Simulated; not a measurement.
# Hexamethyldisiloxane (C6H18OSi2): a spread of methods and bases

How do the results and run time of hexamethyldisiloxane (C6H18OSi2) respond when the settings are drawn wide?

Method: the settings change from run to run; program: unnamed code, Gaussian basis.

### Step 1. The relaxed structure

The structure was relaxed beforehand with PBE0-D4 in a triple-zeta def2 set.

SMILES `C[Si](C)(C)O[Si](C)(C)C`, 27 atoms, charge 0, spin multiplicity 1.

Atoms are counted from 1 here; the program's logs count them from 0.

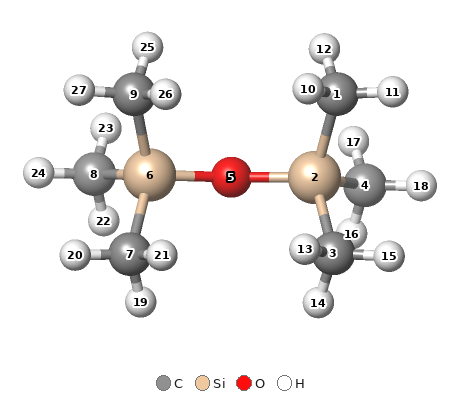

The geometry (carbon grey, silicon light orange, oxygen red, hydrogen white); atoms are numbered from 1 in the order of the file.

### Step 2. CAM-B3LYP/x2c-TZVPPall

in.yaml

```yaml
crystal:
  periodic: [false, false, false]
  atoms:
    - {symbol: C, position_ang: [1.797152, -1.162075, 1.532096]}
    - {symbol: Si, position_ang: [1.548594, 0.186510, 0.262088]}
    - {symbol: C, position_ang: [2.159837, -0.391963, -1.407037]}
    - {symbol: C, position_ang: [2.445534, 1.737263, 0.779617]}
    - {symbol: O, position_ang: [-0.046149, 0.555747, 0.162902]}
    - {symbol: Si, position_ang: [-1.576497, 0.078558, -0.183113]}
    - {symbol: C, position_ang: [-1.687092, -0.395870, -1.987556]}
    - {symbol: C, position_ang: [-2.702106, 1.520697, 0.178027]}
    - {symbol: C, position_ang: [-2.030622, -1.384999, 0.887410]}
    - {symbol: H, position_ang: [1.283743, -2.082211, 1.240711]}
    - {symbol: H, position_ang: [2.858692, -1.396999, 1.651203]}
    - {symbol: H, position_ang: [1.409994, -0.857093, 2.507840]}
    - {symbol: H, position_ang: [1.654535, -1.309841, -1.719315]}
    - {symbol: H, position_ang: [1.981630, 0.366286, -2.174036]}
    - {symbol: H, position_ang: [3.233896, -0.596799, -1.381202]}
    - {symbol: H, position_ang: [2.292824, 2.536491, 0.049837]}
    - {symbol: H, position_ang: [2.080069, 2.092438, 1.746551]}
    - {symbol: H, position_ang: [3.521443, 1.563189, 0.868994]}
    - {symbol: H, position_ang: [-1.388838, 0.436721, -2.630069]}
    - {symbol: H, position_ang: [-2.709091, -0.677540, -2.256652]}
    - {symbol: H, position_ang: [-1.037224, -1.244753, -2.216066]}
    - {symbol: H, position_ang: [-2.430609, 2.386742, -0.431019]}
    - {symbol: H, position_ang: [-2.632172, 1.814823, 1.228387]}
    - {symbol: H, position_ang: [-3.745939, 1.273129, -0.034112]}
    - {symbol: H, position_ang: [-1.928343, -1.141338, 1.948148]}
    - {symbol: H, position_ang: [-1.389424, -2.245385, 0.677783]}
    - {symbol: H, position_ang: [-3.065638, -1.692029, 0.712184]}
basis:
  gaussian: {orbitals: x2c-TZVPPall}
hamiltonian: {xc: {name: CAM-B3LYP}}
```

Launch:

```sh
dft run in.yaml --threads 4 --pin off --events-out ev --progress --plain --max-ram 66560MiB --backend cuda --devices 0, --max-vram 37GiB
```

What it wrote:

```text
Functional definition: CAM-B3LYP
  name "CAM-B3LYP"
  cite "Yanai, Tew & Handy, Chem. Phys. Lett. 393, 51 (2004) doi:10.1016/j.cplett.2004.06.011"
  cite "Iikura, Tsuneda, Yanai & Hirao, J. Chem. Phys. 115, 3540 (2001) doi:10.1063/1.1383587"
  cite "Becke, Phys. Rev. A 38, 3098 (1988) doi:10.1103/PhysRevA.38.3098"
  cite "Lee, Yang & Parr, Phys. Rev. B 37, 785 (1988) doi:10.1103/PhysRevB.37.785"
  cite "Vosko, Wilk & Nusair, Can. J. Phys. 58, 1200 (1980) doi:10.1139/p80-159"
  parameter alpha = 0.19
  parameter beta = 0.46
  parameter omega = 0.33/bohr
  parameter ac = 0.81
  # Exact exchange under (alpha + beta erf(omega r))/r, Becke's under what is left of 1/r.
  exchange = (1 - alpha - beta)*b88_x + beta*b88_x_sr(omega) + alpha*exact_x + beta*exact_x_lr(omega)
  correlation = (1 - ac)*vwn5_c + ac*lyp_c
2897 factors; their error is unknown
767 factors; integrals over basis functions are off by at most 8.6e-6 eV
mean field evaluation 1: about -24338.2083 eV, gradient 1.1e2 eV
mean field evaluation 2: about -24341.1301 eV, gradient 9.7e1 eV
mean field evaluation 4: about -24360.2633 eV, gradient 3.7e0 eV
mean field evaluation 8: about -24360.2864 eV, gradient 1.5e-1 eV
mean field evaluation 16: about -24360.2761 eV, gradient 1.4e-4 eV
mean field -24360.27609236 eV, -895.2236344060 hartree, gradient 4.0e-5 eV, S^2 0.000000; 0 other end points of the search recorded, 0 dependent functions left out
reference -24360.27630998 eV, -895.2236424035 hartree; 45, 45 occupied and 508, 508 virtual orbitals, 2897 factors
Total energy: -24360.27630998 eV, -895.2236424035 hartree
Relativity: scalar
```

It took 7.5 s on 1 × H100 (card shared with other runs) with 4 threads of AMD EPYC 7R13, shared host.

### Step 3. rPW86-PBE/def2-mTZVPP

Set apart from the defaults: charge +1, multiplicity 2, restricted open-shell orbitals.

Changes to in.yaml since step 2:

```diff
@@ -31,3 +31,5 @@
 basis:
-  gaussian: {orbitals: x2c-TZVPPall}
-hamiltonian: {xc: {name: CAM-B3LYP}}
+  gaussian: {orbitals: def2-mTZVPP}
+total_charge: 1
+magnetization: {spin_polarized: false, initial_magnetization: 1}
+hamiltonian: {xc: {name: rPW86-PBE}}
```

Launched as before.

What it wrote, cut to the lines that bear on the results:

```text
Functional definition: rPW86-PBE
  name "rPW86-PBE"
  cite "Murray, Lee & Langreth, J. Chem. Theory Comput. 5, 2754 (2009) doi:10.1021/ct900365q"
  cite "Perdew, Burke & Ernzerhof, Phys. Rev. Lett. 77, 3865 (1996) doi:10.1103/PhysRevLett.77.3865"
  parent pbe
[...]
2787 factors; their error is unknown
[...]
mean field -24352.64463947 eV, -894.9431836852 hartree, gradient 2.6e-6 eV, S^2 0.750000; 17 other end points of the search recorded, 0 dependent functions left out
reference -24352.64479170 eV, -894.9431892795 hartree; 45, 44 occupied and 237, 238 virtual orbitals, 2787 factors
Total energy: -24352.64479170 eV, -894.9431892795 hartree
```

It took 32 s on 1 × H100 (card shared with other runs) with 4 threads of AMD EPYC 7R13, shared host.

### Step 4. SVWN5/def2-mTZVPP

Options: atoms shaken by 0.08 Å, relativity set to none, the search for lower states set to light.

in.yaml

```yaml
crystal:
  periodic: [false, false, false]
  atoms:
    - {symbol: C, position_ang: [1.715840, -1.261619, 1.514463]}
    - {symbol: Si, position_ang: [1.639357, 0.216067, 0.132760]}
    - {symbol: C, position_ang: [2.125018, -0.382634, -1.473945]}
    - {symbol: C, position_ang: [2.487563, 1.527427, 0.830556]}
    - {symbol: O, position_ang: [-0.071970, 0.388459, 0.290732]}
    - {symbol: Si, position_ang: [-1.562881, 0.049923, -0.117081]}
    - {symbol: C, position_ang: [-1.661838, -0.407444, -1.846486]}
    - {symbol: C, position_ang: [-2.702990, 1.423559, 0.204053]}
    - {symbol: C, position_ang: [-2.131206, -1.397029, 0.933232]}
    - {symbol: H, position_ang: [1.326433, -2.138711, 1.153657]}
    - {symbol: H, position_ang: [2.904786, -1.397896, 1.641607]}
    - {symbol: H, position_ang: [1.494440, -0.972165, 2.615159]}
    - {symbol: H, position_ang: [1.541516, -1.213919, -1.679598]}
    - {symbol: H, position_ang: [2.004430, 0.469097, -2.232619]}
    - {symbol: H, position_ang: [3.253287, -0.627227, -1.368883]}
    - {symbol: H, position_ang: [2.500624, 2.360813, -0.018499]}
    - {symbol: H, position_ang: [1.954753, 2.147050, 1.787880]}
    - {symbol: H, position_ang: [3.548524, 1.529890, 0.812395]}
    - {symbol: H, position_ang: [-1.401917, 0.497611, -2.627981]}
    - {symbol: H, position_ang: [-2.706320, -0.936346, -2.076334]}
    - {symbol: H, position_ang: [-1.098180, -1.175553, -2.297931]}
    - {symbol: H, position_ang: [-2.452743, 2.386393, -0.341516]}
    - {symbol: H, position_ang: [-2.648188, 1.733145, 1.253258]}
    - {symbol: H, position_ang: [-3.721244, 1.300745, -0.124195]}
    - {symbol: H, position_ang: [-1.951766, -0.987096, 1.997493]}
    - {symbol: H, position_ang: [-1.438687, -2.389762, 0.624971]}
    - {symbol: H, position_ang: [-3.032861, -1.775036, 0.639835]}
basis:
  gaussian: {orbitals: def2-mTZVPP}
hamiltonian: {xc: {name: SVWN5}, pseudopotentials: {relativity: none}}
scf: {lower_state_search: light}
output: {forces: true}
```

Launched as before.

What it wrote, cut to the lines that bear on the results:

```text
Functional definition: SVWN5
  name "SVWN5"
  cite "Dirac, Proc. Camb. Phil. Soc. 26, 376 (1930) doi:10.1017/S0305004100016108"
  cite "Slater, Phys. Rev. 81, 385 (1951) doi:10.1103/PhysRev.81.385"
  cite "Vosko, Wilk & Nusair, Can. J. Phys. 58, 1200 (1980) doi:10.1139/p80-159"
[...]
2787 factors; their error is unknown
[...]
mean field -24183.01384723 eV, -888.7093670501 hartree, gradient 1.6e-5 eV, S^2 0.000000; 0 other end points of the search recorded, 0 dependent functions left out
[...]
reference -24183.01390093 eV, -888.7093690235 hartree; 45, 45 occupied and 237, 237 virtual orbitals, 2787 factors
Total energy: -24183.01390093 eV, -888.7093690235 hartree
Atom 0 at     1.715840    -1.261619     1.514463 Å, force     4.508682     4.018437     1.102956 eV/Å
Atom 1 at     1.639357     0.216067     0.132760 Å, force    -4.532948    -4.430972     3.492278 eV/Å
[...]
Atom 17 at     3.548524     1.529890     0.812395 Å, force     1.539200    -0.703833     0.987201 eV/Å
Atom 18 at    -1.401917     0.497611    -2.627981 Å, force    -1.137135    -1.714688     1.724988 eV/Å
Atom 19 at    -2.706320    -0.936346    -2.076334 Å, force     1.329034     1.676421     0.319982 eV/Å
Atom 20 at    -1.098180    -1.175553    -2.297931 Å, force     1.704170    -1.411860    -0.028341 eV/Å
Atom 21 at    -2.452743     2.386393    -0.341516 Å, force     0.302536    -0.761373     0.235908 eV/Å
Atom 22 at    -2.648188     1.733145     1.253258 Å, force    -0.289037    -0.126897     0.356473 eV/Å
Atom 23 at    -3.721244     1.300745    -0.124195 Å, force    -0.880326    -0.613352     0.105390 eV/Å
Atom 24 at    -1.951766    -0.987096     1.997493 Å, force    -0.570736    -1.275611    -1.102502 eV/Å
Atom 25 at    -1.438687    -2.389762     0.624971 Å, force    -1.093904     2.530488     1.220136 eV/Å
Atom 26 at    -3.032861    -1.775036     0.639835 Å, force    -3.322660    -0.651907    -0.178401 eV/Å
Dipole moment:     0.346936     0.262135    -0.310771 e Å
```

Run time: 4 s. Hardware: 1 × H100 (card shared with other runs) with 4 threads of AMD EPYC 7R13, shared host.

Largest force 7.237 eV/Å, dipole 2.57 D.

### Step 5. wB97M-V/def2-mTZVPP

Set apart from the defaults: atoms shaken by 0.08 Å.

in.yaml

```yaml
crystal:
  periodic: [false, false, false]
  atoms:
    - {symbol: C, position_ang: [1.950453, -1.294459, 1.549172]}
    - {symbol: Si, position_ang: [1.615486, 0.235098, 0.228814]}
    - {symbol: C, position_ang: [2.054050, -0.344182, -1.407686]}
    - {symbol: C, position_ang: [2.440741, 1.679513, 0.838908]}
    - {symbol: O, position_ang: [-0.089529, 0.643229, 0.235584]}
    - {symbol: Si, position_ang: [-1.430044, 0.050977, 0.035427]}
    - {symbol: C, position_ang: [-1.705622, -0.373491, -1.967484]}
    - {symbol: C, position_ang: [-2.687574, 1.549612, 0.145806]}
    - {symbol: C, position_ang: [-1.996942, -1.421295, 0.896706]}
    - {symbol: H, position_ang: [1.290132, -2.078093, 1.208747]}
    - {symbol: H, position_ang: [2.914113, -1.424615, 1.651334]}
    - {symbol: H, position_ang: [1.471014, -0.783704, 2.520310]}
    - {symbol: H, position_ang: [1.655851, -1.385634, -1.739032]}
    - {symbol: H, position_ang: [2.030085, 0.528724, -2.090660]}
    - {symbol: H, position_ang: [3.180380, -0.475899, -1.499039]}
    - {symbol: H, position_ang: [2.072966, 2.481491, 0.076307]}
    - {symbol: H, position_ang: [2.019885, 2.118623, 1.859019]}
    - {symbol: H, position_ang: [3.480229, 1.523360, 0.906250]}
    - {symbol: H, position_ang: [-1.353434, 0.552826, -2.663833]}
    - {symbol: H, position_ang: [-2.679456, -0.739550, -1.974739]}
    - {symbol: H, position_ang: [-1.015330, -1.231346, -2.132458]}
    - {symbol: H, position_ang: [-2.581523, 2.486165, -0.320601]}
    - {symbol: H, position_ang: [-2.535528, 1.778732, 1.081699]}
    - {symbol: H, position_ang: [-3.746370, 1.244649, -0.020025]}
    - {symbol: H, position_ang: [-1.816077, -1.168416, 1.993722]}
    - {symbol: H, position_ang: [-1.396731, -2.261338, 0.736611]}
    - {symbol: H, position_ang: [-3.122752, -1.763053, 0.684966]}
basis:
  gaussian: {orbitals: def2-mTZVPP}
hamiltonian: {xc: {name: wB97M-V}}
output: {forces: true}
```

Same command.

What it wrote, cut to the lines that bear on the results:

```text
Functional definition: wB97M-V
  name "wB97M-V"
  cite "Mardirossian & Head-Gordon, J. Chem. Phys. 144, 214110 (2016) doi:10.1063/1.4952647"
  cite "Becke, J. Chem. Phys. 107, 8554 (1997) doi:10.1063/1.475007"
  cite "Vydrov & Van Voorhis, J. Chem. Phys. 133, 244103 (2010) doi:10.1063/1.3521275"
  # Of w^i u^j: cxij and so on, Table III.
[...]
  gx(w, u) = 1 - cx + cx01*u + cx10*w
  gss(w, u) = css00 + css04*u^4 + css10*w + css20*w^2 + css43*w^4*u^3
  gos(w, u) = cos00 + cos10*w + (cos20 + cos21*u)*w^2 + (cos60 + cos61*u)*w^6
[...]
      + integral(e_c_pw_mod_opposite_spin*gos(b97_w_opposite, b97_u_opposite)) + vv10(b, c)
2635 factors; integrals over basis functions are off by at most 1.3e-3 eV
709 factors; integrals over basis functions are off by at most 4.4e-6 eV
[...]
Atom 17 at     3.480229     1.523360     0.906250 Å, force     1.408507     0.343818    -0.102993 eV/Å
Atom 18 at    -1.353434     0.552826    -2.663833 Å, force    -1.362587    -2.336366     1.613143 eV/Å
Atom 19 at    -2.679456    -0.739550    -1.974739 Å, force    -1.931814    -0.195117    -0.795401 eV/Å
Atom 20 at    -1.015330    -1.231346    -2.132458 Å, force    -0.386681     0.412292    -0.434073 eV/Å
Atom 21 at    -2.581523     2.486165    -0.320601 Å, force     0.793300     0.862146    -1.428553 eV/Å
Atom 22 at    -2.535528     1.778732     1.081699 Å, force     0.027518     1.432123     5.741827 eV/Å
Atom 23 at    -3.746370     1.244649    -0.020025 Å, force     0.681308     0.010631     0.320832 eV/Å
Atom 24 at    -1.816077    -1.168416     1.993722 Å, force    -0.771866    -0.559681    -0.906421 eV/Å
Atom 25 at    -1.396731    -2.261338     0.736611 Å, force     1.080367    -1.442314    -0.513805 eV/Å
Atom 26 at    -3.122752    -1.763053     0.684966 Å, force     2.475189     1.094597     0.610372 eV/Å
Dipole moment:     0.585335    -0.051518     0.223793 e Å
```

Run time: 12 s. Hardware: 1 × H100 (card shared with other runs) with 4 threads of AMD EPYC 7R13, shared host.

Largest force 10.816 eV/Å, dipole 3.02 D.

### Step 6. HSE06/def2-TZVPP

Set apart from the defaults: a grid of angular degree 11, high accuracy, the search for lower states set to light.

in.yaml

```yaml
crystal:
  periodic: [false, false, false]
  atoms:
    - {symbol: C, position_ang: [1.797152, -1.162075, 1.532096]}
    - {symbol: Si, position_ang: [1.548594, 0.186510, 0.262088]}
    - {symbol: C, position_ang: [2.159837, -0.391963, -1.407037]}
    - {symbol: C, position_ang: [2.445534, 1.737263, 0.779617]}
    - {symbol: O, position_ang: [-0.046149, 0.555747, 0.162902]}
    - {symbol: Si, position_ang: [-1.576497, 0.078558, -0.183113]}
    - {symbol: C, position_ang: [-1.687092, -0.395870, -1.987556]}
    - {symbol: C, position_ang: [-2.702106, 1.520697, 0.178027]}
    - {symbol: C, position_ang: [-2.030622, -1.384999, 0.887410]}
    - {symbol: H, position_ang: [1.283743, -2.082211, 1.240711]}
    - {symbol: H, position_ang: [2.858692, -1.396999, 1.651203]}
    - {symbol: H, position_ang: [1.409994, -0.857093, 2.507840]}
    - {symbol: H, position_ang: [1.654535, -1.309841, -1.719315]}
    - {symbol: H, position_ang: [1.981630, 0.366286, -2.174036]}
    - {symbol: H, position_ang: [3.233896, -0.596799, -1.381202]}
    - {symbol: H, position_ang: [2.292824, 2.536491, 0.049837]}
    - {symbol: H, position_ang: [2.080069, 2.092438, 1.746551]}
    - {symbol: H, position_ang: [3.521443, 1.563189, 0.868994]}
    - {symbol: H, position_ang: [-1.388838, 0.436721, -2.630069]}
    - {symbol: H, position_ang: [-2.709091, -0.677540, -2.256652]}
    - {symbol: H, position_ang: [-1.037224, -1.244753, -2.216066]}
    - {symbol: H, position_ang: [-2.430609, 2.386742, -0.431019]}
    - {symbol: H, position_ang: [-2.632172, 1.814823, 1.228387]}
    - {symbol: H, position_ang: [-3.745939, 1.273129, -0.034112]}
    - {symbol: H, position_ang: [-1.928343, -1.141338, 1.948148]}
    - {symbol: H, position_ang: [-1.389424, -2.245385, 0.677783]}
    - {symbol: H, position_ang: [-3.065638, -1.692029, 0.712184]}
basis:
  gaussian: {orbitals: def2-TZVPP, final_grid: {core_spheres: 5, valence_spheres: 4, degree: 11}}
hamiltonian: {xc: {name: HSE06}}
accuracy: high
scf: {lower_state_search: light}
```

Launched as before.

What it wrote, cut to the lines that bear on the results:

```text
Functional definition: HSE06
  name "HSE06"
  cite "Heyd, Scuseria & Ernzerhof, J. Chem. Phys. 118, 8207 (2003) doi:10.1063/1.1564060"
  cite "Krukau, Vydrov, Izmaylov & Scuseria, J. Chem. Phys. 125, 224106 (2006) doi:10.1063/1.2404663"
  cite "Heyd & Scuseria, J. Chem. Phys. 120, 7274 (2004) doi:10.1063/1.1668634"
  cite "Ernzerhof & Perdew, J. Chem. Phys. 109, 3313 (1998) doi:10.1063/1.476928"
  cite "Perdew, Burke & Ernzerhof, Phys. Rev. Lett. 77, 3865 (1996) doi:10.1103/PhysRevLett.77.3865"
  parent pbe
[...]
  # The whole range is PBE's own exchange, as in plane waves. The composition of these papers is wPBEh.
[...]
10075 factors; integrals over basis functions are off by at most 2.7e-7 eV
183 factors; integrals over basis functions are off by at most 1.7e-9 eV
[...]
mean field -24309.39855243 eV, -893.3539192997 hartree, gradient 7.6e-8 eV, S^2 0.000000; 0 other end points of the search recorded, 0 dependent functions left out
reference -24309.39856339 eV, -893.3539197023 hartree; 45, 45 occupied and 508, 508 virtual orbitals, 10075 factors
Total energy: -24309.39856339 eV, -893.3539197023 hartree
```

It took 18 s on 1 × H100 (card shared with other runs) with 4 threads of AMD EPYC 7R13, shared host; peak host memory 2.6 GiB.

### Step 7. B2GP-PLYP/def2-TZVP

Options: multiplicity 3.

Changes to in.yaml since step 6:

```diff
@@ -31,5 +31,4 @@
 basis:
-  gaussian: {orbitals: def2-TZVPP, final_grid: {core_spheres: 5, valence_spheres: 4, degree: 11}}
-hamiltonian: {xc: {name: HSE06}}
-accuracy: high
-scf: {lower_state_search: light}
+  gaussian: {orbitals: def2-TZVP}
+magnetization: {spin_polarized: true, initial_magnetization: 2}
+hamiltonian: {xc: {name: B2GP-PLYP}}
```

Same command.

What it wrote, cut to the lines that bear on the results:

```text
Functional definition: B2GP-PLYP
  name "B2GP-PLYP"
  cite "Karton, Tarnopolsky, Lamère, Schatz & Martin, J. Phys. Chem. A 112, 12868 (2008) doi:10.1021/jp801805p"
  cite "Becke, Phys. Rev. A 38, 3098 (1988) doi:10.1103/PhysRevA.38.3098"
  cite "Lee, Yang & Parr, Phys. Rev. B 37, 785 (1988) doi:10.1103/PhysRevB.37.785"
[...]
2708 factors; integrals over basis functions are off by at most 1.3e-3 eV
[...]
a density is far from that of the atoms, so the factors are made again for it
2737 factors; integrals over basis functions are off by at most 1.3e-3 eV
[...]
mean field -24283.56607089 eV, -892.4045931130 hartree, gradient 6.4e-6 eV, S^2 2.012133; 7 other end points of the search recorded, 0 dependent functions left out
17 core orbitals not correlated: weight in the atoms' cores, before any rotation towards them, 1.000 or more for the frozen orbitals, at most 0.000 for the correlated occupied ones
reference -24283.56627259 eV, -892.4046005252 hartree; 29, 27 occupied and 353, 355 virtual orbitals, 2737 factors
second order -47.43465723 eV of doubles, -0.00000000 eV of singles
Total energy: -24300.64274919 eV, -893.0321494655 hartree
```

Wall time 98 s (1 × H100 (card shared with other runs) with 4 threads of AMD EPYC 7R13, shared host); peak host memory 2.1 GiB.

⟨S²⟩ 2.012.

[end of part 1 of 2]
